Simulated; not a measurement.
# S on the Cl site in AcCl₃: how the atoms around it move

S on the Cl site in AcCl₃, a crystal with space group P6₃/m: neutral, in a supercell of 48 atoms whose total spin moment was set to 1 μB. The atoms were relaxed with PBEsol.

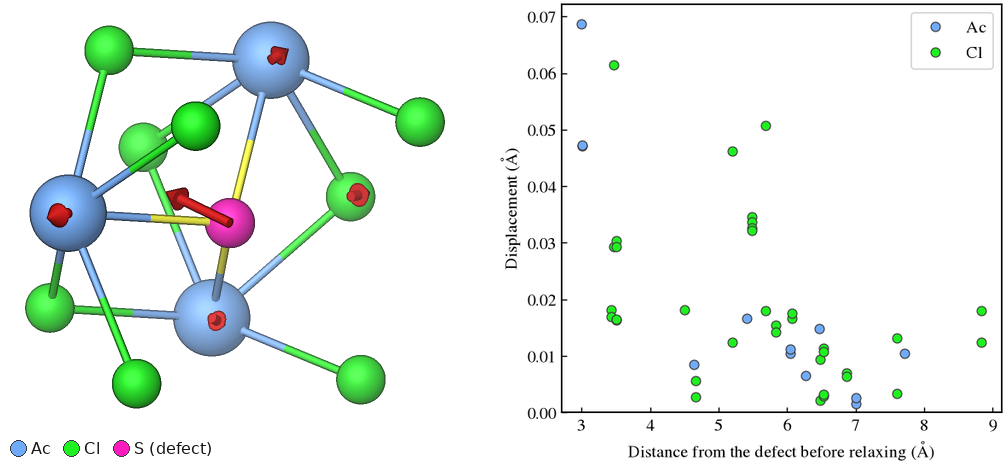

Left: the surroundings of the defect before relaxing, with arrows 9 times as long as the displacements. Right: how far each other atom moves.

The nearest neighbours of the S atom are three Ac. Their distance from it shrinks from 3.01 to 2.99 Å on average. S itself leaves the site's centre by 0.16 Å. The largest displacement of another atom is 0.07 Å; beyond 4.5 Å, half the shortest distance between a defect and its periodic image, no atom moves by more than 0.06 Å.

The run (relaxation of atoms, PBEsol, spin-polarised, Ac12SCl35, 48 atoms, k-mesh 1×1×1, cutoff 420 eV) took 2.2 min on 4 threads of Arm Neoverse V1, shared host.
